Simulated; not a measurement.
Single-point calculation, with input and output: NbPd$_{3}$ (part 1 of 2)

The run: single-point calculation of NbPd$_{3}$ (24 atoms in the cell). Method and program: DFT PBE, scalar-relativistic, plane waves, PAW, no spin polarisation.

The structure derives from a Materials Project entry. It belongs to a series of runs on one base structure; here: structure listed in a database for this formula (Pmmn, No. 59). Figures and captions count atoms from 1; the log counts them from 0 in places.

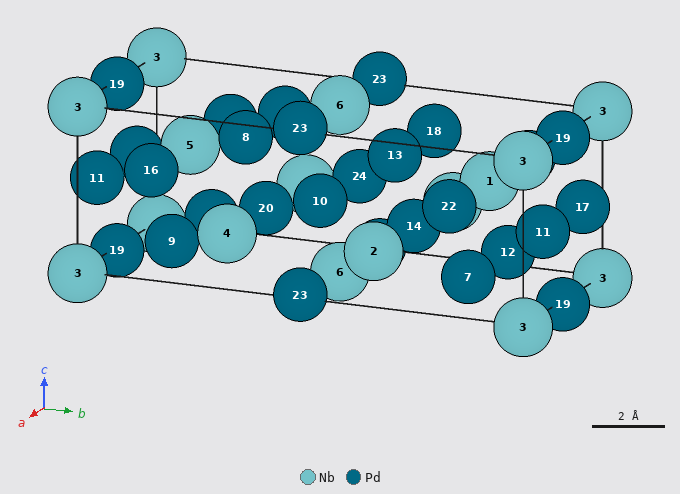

Figure 1. The input geometry (spheres-only view of the cell of the calculation, seen slightly off an axis; atoms are numbered from 1 in the order of the input).

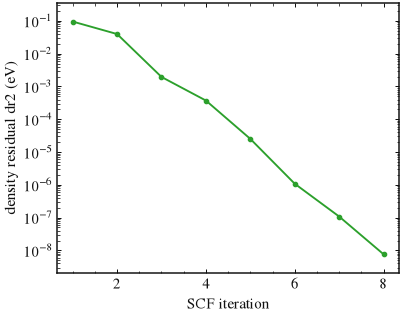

Figure 2. Convergence of the self-consistent field: density residual dr2 against the SCF iteration. The residual falls at every step.

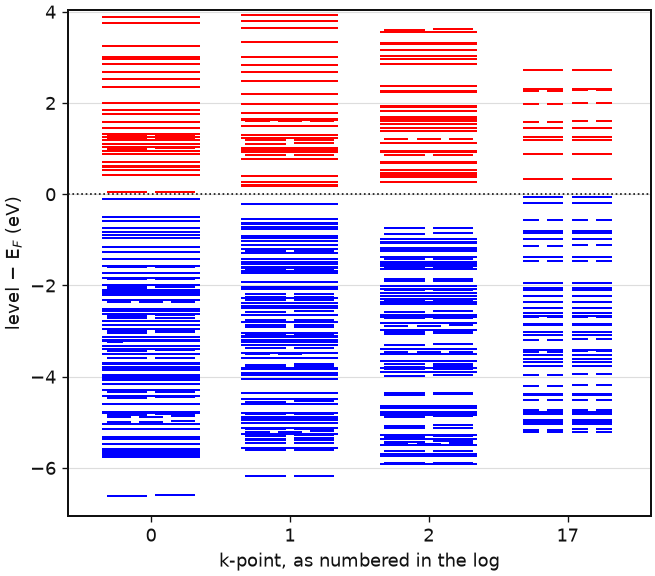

Figure 3. Kohn–Sham levels near the Fermi level (dotted) at the few k-points that the log prints; levels within 0.02 eV of each other stand side by side. The system is metallic on the full mesh.

These pictures come from the run below.

## Input file
```yaml
crystal:
  lattice:
    - [5.52747631, 0.0, 0.0]
    - [0.0, 13.72019726, 0.0]
    - [0.0, 0.0, 4.87978248]
  atoms:
    - { symbol: Nb, position: [0.5, 0.83555946, 0.66425468] }
    - { symbol: Nb, position: [0.0, 0.66444054, 0.33574532] }
    - { symbol: Nb, position: [0.0, 0.0, 0.98823722] }
    - { symbol: Nb, position: [0.0, 0.33555946, 0.33574532] }
    - { symbol: Nb, position: [0.5, 0.16444054, 0.66425468] }
    - { symbol: Nb, position: [0.5, 0.5, 0.01176278] }
    - { symbol: Pd, position: [0.75125844, 0.83255653, 0.16250127] }
    - { symbol: Pd, position: [0.74874156, 0.33255653, 0.83749873] }
    - { symbol: Pd, position: [0.75125844, 0.16744347, 0.16250127] }
    - { symbol: Pd, position: [0.74826646, 0.5, 0.51148286] }
    - { symbol: Pd, position: [0.75173354, 0.0, 0.48851714] }
    - { symbol: Pd, position: [0.24874156, 0.83255653, 0.16250127] }
    - { symbol: Pd, position: [0.74874156, 0.66744347, 0.83749873] }
    - { symbol: Pd, position: [0.5, 0.66567859, 0.3400442] }
    - { symbol: Pd, position: [0.24874156, 0.16744347, 0.16250127] }
    - { symbol: Pd, position: [0.0, 0.16567859, 0.6599558] }
    - { symbol: Pd, position: [0.24826646, 0.0, 0.48851714] }
    - { symbol: Pd, position: [0.25125844, 0.66744347, 0.83749873] }
    - { symbol: Pd, position: [0.5, 0.0, 0.97794423] }
    - { symbol: Pd, position: [0.5, 0.33432141, 0.3400442] }
    - { symbol: Pd, position: [0.25125844, 0.33255653, 0.83749873] }
    - { symbol: Pd, position: [0.0, 0.83432141, 0.6599558] }
    - { symbol: Pd, position: [0.0, 0.5, 0.02205577] }
    - { symbol: Pd, position: [0.25173354, 0.5, 0.51148286] }
basis:
  ecutwfc: 420
kpoints:
  mp_grid: { grid: [4, 2, 4] }
hamiltonian:
  xc: pbe
scf:
  occupations: { method: gaussian, width: 0.1 }
  lower_state_search: "off"
output:
  forces: true
  stress: true
  eigenvalues: true
```

Run as:
```bash
dft run input.yaml --threads 4 --pin off --max-ram 10240MiB --backend cpu --events-out ev --progress --plain --runs-dir out
```

## What the program printed
```
Engine: dft, x86_64-unknown-linux-gnu
Pseudopotentials: kind: paw
Pseudopotential: Nb, paw, valence charge 13, recommended cutoff 420 eV (normal), Nb.paw
Pseudopotential: Pd, paw, valence charge 18, recommended cutoff 420 eV (normal), Pd.paw
Functional definition: PBE
  parameter kappa = 0.804
  parameter beta = 0.06672455060314922
  exchange = pbe_x(kappa = kappa, mu = beta*pi^2/3)
  correlation = pbe_c(beta = beta)
Crystal: 24 atoms, lattice volume = 370.073 Å³
Basis set: ecut = 420 eV, 7231 PW (Γ), exchange–correlation on 80×192×72 points (8 copies of the dense FFT grid, shifted against one another)
Bands: 242, of which v1, the nominal top of the filled ones, is band 201 counted from 1 (200 counted from 0)
Symmetry: 8 space group operations
Space group: Pmmn (ITA 59), of the structure as read, at distance tolerance 7.2e-5 Å
k-points: 18 of 32
Non-local potential: Nb, projectors of the file, l = 0: 3, l = 1: 2, l = 2: 2, l = 3: 1
Non-local potential: Pd, projectors of the file, l = 0: 2, l = 1: 2, l = 2: 2, l = 3: 1
PAW form: soft (Blöchl's): semilocal exchange-correlation on the pseudo side does not see the compensation charge
PAW one-centre angular grid: Nb, 590 points (default); XC on 64 Gauss nodes
PAW one-centre angular grid: Pd, 590 points (default); XC on 64 Gauss nodes
Initial density: superposition of atomic densities (neutral atoms: chi_scale 0, normalization atom), corrected by the library's trained network
Initial wavefunctions: pseudopotential atomic-orbital guess
Functional: x = pbe(κ = 0.804, μ = 0.2195149727645171), c = pbe(β = 0.06672455060314922)
SCF iter   1: F=—  HF=-152835.572693 eV  |F-HF|=—  |Δ(HF+E_count)|=         —  Δρ=4.29e-3  dr2=9.55e-2  ethr=1.77e-3  ⟨swp⟩=5.0  Hψ=14860  notcnv=0  defer=120
preconditioner: auto → Kerker (q_TF=auto, 2.766 Å⁻¹)  [metal: Δε(μ)=0.033 eV  Ē_g=6.068 eV  σ=0.100 eV  W_gap=0.19  n_scr=128 (ndim 8)  ℏωp=28.0 eV  f_vac=0.000  D(μ)=9.86/eV (n_scr^D=60)]
SCF iter   2: F=—  HF=-152835.572075 eV  |F-HF|=—  |Δ(HF+E_count)|=   6.18e-4  Δρ=2.45e-3  dr2=3.97e-2  ethr=2.38e-5  ⟨swp⟩=1.0  Hψ=5022  notcnv=0  defer=130
SCF iter   3: F=—  HF=-152835.570728 eV  |F-HF|=—  |Δ(HF+E_count)|=   1.35e-3  Δρ=3.65e-4  dr2=1.95e-3  ethr=9.88e-6  ⟨swp⟩=2.0  Hψ=4730  notcnv=0  defer=130
SCF iter   4: F=—  HF=-152835.570426 eV  |F-HF|=—  |Δ(HF+E_count)|=   3.02e-4  Δρ=1.71e-4  dr2=3.72e-4  ethr=4.86e-7  ⟨swp⟩=2.5  Hψ=6151  notcnv=0  defer=130
SCF iter   5: F=—  HF=-152835.570378 eV  |F-HF|=—  |Δ(HF+E_count)|=   4.80e-5  Δρ=5.39e-5  dr2=2.52e-5  ethr=9.25e-8  ⟨swp⟩=2.1  Hψ=5126  notcnv=0  defer=130
SCF iter   6: F=—  HF=-152835.570903 eV  |F-HF|=—  |Δ(HF+E_count)|=   5.25e-4  Δρ=1.32e-5  dr2=1.08e-6  ethr=6.26e-9  ⟨swp⟩=2.1  Hψ=5622  notcnv=0  defer=130
SCF iter   7: F=—  HF=-152835.570903 eV  |F-HF|=—  |Δ(HF+E_count)|=   7.11e-8  Δρ=3.60e-6  dr2=1.08e-7  ethr=2.69e-10  ⟨swp⟩=1.9  Hψ=5517  notcnv=0  defer=130
SCF iter   8: F=-152835.570903 eV  HF=-152835.570903 eV  |F-HF|=5.53e-9  |Δ(HF+E_count)|=   1.14e-8  Δρ=1.24e-6  dr2=7.63e-9  ethr=2.49e-11  ⟨swp⟩=8.1  Hψ=14565  notcnv=0
SCF 1 converged in 8 iterations: F = -152835.570903 eV  dr2 = 7.63e-9
  greatest PAW one-centre occupation: 0.999 electrons in one spin orbital (limit 2), on the Pd atom at site 21 (counted from 0), in its partial waves of l = 0
SCF converged after 8 iterations
Free energy (F): -152835.570903 eV
Harris-Foulkes:  -152835.570903 eV  (|F-HF|=5.53e-9)
Internal energy: -152835.519716 eV  (E = F + TS)
E sigma→0 (E₀):  -152835.545310 eV
Entropy (-TS):   -0.051187 eV (-2.133 meV/atom)
Fermi energy:    20.138483 eV
--- Per-component energies (eV) ---
  E_band       = -2905.911584
  E_kinetic    = 11611.006409
  E_local      = -37115.886780  (includes V_loc(G=0)·N_el)
  E_nonlocal   = 4593.121515
  E_hartree    = 14835.725439
  E_xc         = -4102.268363
  E_vxc        = -5104.370969  (∫ρ·V_xc dr)
  E_paw        = -85932.218311  (= ΣΔE_a)
  E_vpaw       = -6561.231616  (= ΣTr[D̂ρ^β])
  E_aug_tail   = 0.003825  (compensation charges beyond the density's cutoff)
  E_ewald      = -56725.003450
  E_smearing   = -0.051187  (= −TS)
  E_closure    = -0.000000  (closes the sum)
  Σ components = -152835.570903   (vs F -152835.570903, Δ=0.00e0)
--- Forces (eV/Å), atoms counted from 1 ---
  atom   1  Nb    -0.00000000    -0.01175259     0.02151176
  atom   2  Nb     0.00000000     0.01175259    -0.02151176
  atom   3  Nb     0.00000000     0.00000000    -0.06702478
  atom   4  Nb     0.00000000    -0.01175259    -0.02151176
  atom   5  Nb    -0.00000000     0.01175259     0.02151176
  atom   6  Nb    -0.00000000    -0.00000000     0.06702478
  atom   7  Pd    -0.00237900     0.01393166    -0.00341524
  atom   8  Pd     0.00237900     0.01393166     0.00341524
  atom   9  Pd    -0.00237900    -0.01393166    -0.00341524
  atom  10  Pd     0.01418355     0.00000000     0.02822030
  atom  11  Pd    -0.01418355    -0.00000000    -0.02822030
  atom  12  Pd     0.00237900     0.01393166    -0.00341524
  atom  13  Pd     0.00237900    -0.01393166     0.00341524
  atom  14  Pd    -0.00000000     0.01245651     0.00779185
  atom  15  Pd     0.00237900    -0.01393166    -0.00341524
  atom  16  Pd     0.00000000     0.01245651    -0.00779185
  atom  17  Pd     0.01418355     0.00000000    -0.02822030
  atom  18  Pd    -0.00237900    -0.01393166     0.00341524
  atom  19  Pd     0.00000000    -0.00000000     0.00532468
  atom  20  Pd    -0.00000000    -0.01245651     0.00779185
  atom  21  Pd    -0.00237900     0.01393166     0.00341524
  atom  22  Pd     0.00000000    -0.01245651    -0.00779185
  atom  23  Pd    -0.00000000     0.00000000    -0.00532468
  atom  24  Pd    -0.01418355    -0.00000000     0.02822030
  max |Σ_I F_I| component: 6.94e-18 eV/Å
--- Stress (GPa, compression-positive) ---
        2.844208       0.000000      -0.000000
        0.000000       2.203950      -0.000000
       -0.000000      -0.000000       2.585087
  P = ⅓ Tr σ = 2.5444 GPa (25.444 kbar)
--- Band table (eV; the first three rows and the last of 18) ---
  k-point 0: bands = ["-64.6828", "-64.6826", "-64.6606", "-64.6605", "-64.6535", "-64.6535", "-64.6144", "-64.6131", "-64.6024", "-64.6014", "-64.5931", "-64.5927", "-64.5846", "-64.5843", "-64.5593", "-64.5589", "-64.5560", "-64.5556", "-35.6315", "-35.6312", "-35.6310", "-35.6306", "-35.5877", "-35.5877", "-30.5000", "-30.4962", "-30.4810", "-30.4713", "-30.4671", "-30.4668", "-30.4666", "-30.4655", "-30.4560", "-30.4472", "-30.4403", "-30.4385", "-30.4281", "-30.4273", "-30.4252", "-30.4218",
      "-30.4160", "-30.4133", "-30.4090", "-30.4089", "-30.3938", "-30.3827", "-30.3818", "-30.3775", "-30.3709", "-30.3673", "-30.3602", "-30.3359", "-30.3354", "-30.3345", "-30.3290", "-30.3203", "-30.3114", "-30.3107", "-30.3070", "-30.2856", "-30.2738", "-30.2633", "-30.2609", "-30.2596", "-30.2483", "-30.2473", "-30.2401", "-30.2200", "-30.2187", "-30.2173", "-30.2022", "-30.2020", "-30.1987", "-30.1978", "-30.1287", "-30.1276", "-30.1203", "-30.1189", "-11.7064", "-11.7032",
      "-11.6912", "-11.6883", "-11.6483", "-11.6451", "-11.6400", "-11.6396", "-11.6351", "-11.6347", "-11.6334", "-11.6327", "-11.6189", "-11.6186", "-11.6170", "-11.6129", "-11.6082", "-11.6079", "12.5883", "13.5245", "13.5332", "14.3777", "14.4053", "14.4324", "14.4941", "14.5187", "14.5417", "14.6606", "14.7752", "14.8121", "14.9921", "15.1019", "15.1489", "15.1535", "15.1637", "15.2481", "15.2605", "15.2643", "15.2979", "15.3090", "15.3425", "15.3627",
      "15.5382", "15.6695", "15.6894", "15.7157", "15.7944", "15.8108", "15.8359", "15.9653", "16.0694", "16.1012", "16.1215", "16.1695", "16.2736", "16.3126", "16.3331", "16.3399", "16.3561", "16.4087", "16.4363", "16.5442", "16.5561", "16.6384", "16.7071", "16.7175", "16.7498", "16.8194", "16.8993", "16.9102", "16.9125", "16.9142", "16.9235", "16.9495", "16.9985", "17.0885", "17.1077", "17.1444", "17.1578", "17.1706", "17.2673", "17.3543",
      "17.4153", "17.4179", "17.4763", "17.4932", "17.5073", "17.5805", "17.6240", "17.7645", "17.7806", "17.7838", "17.8266", "17.9305", "17.9677", "18.0043", "18.0333", "18.0820", "18.0958", "18.1150", "18.1193", "18.1558", "18.2748", "18.2831", "18.3026", "18.4117", "18.5344", "18.5382", "18.5618", "18.7108", "18.8743", "18.9810", "19.1706", "19.2527", "19.3135", "19.3990", "19.5553", "19.6294", "20.0374", "20.1828", "20.1886", "20.5596",
      "20.6760", "20.7284", "20.7497", "20.8478", "21.0150", "21.0894", "21.1378", "21.1395", "21.1650", "21.2398", "21.3264", "21.3613", "21.3785", "21.3882", "21.4093", "21.4156", "21.4632", "21.5816", "21.7185", "21.8985", "21.9805", "22.1282", "22.4818", "22.6510", "22.8088", "22.9898", "23.1091", "23.1440", "23.3887", "23.8790", "24.0160", "24.4740", "24.5214", "24.8696", "25.8287", "25.8297", "25.8467", "26.0385", "28.0208", "28.2392",
      "28.2704", "28.4544"]
```

Cost: the PBE single point behind this (24 atoms in its input) needed 14 s of wall time on 4 threads of Intel Xeon 6975P-C (Granite Rapids), with a peak memory of 2.4 GiB. The host was shared, so the time is rough. The program was a development build.
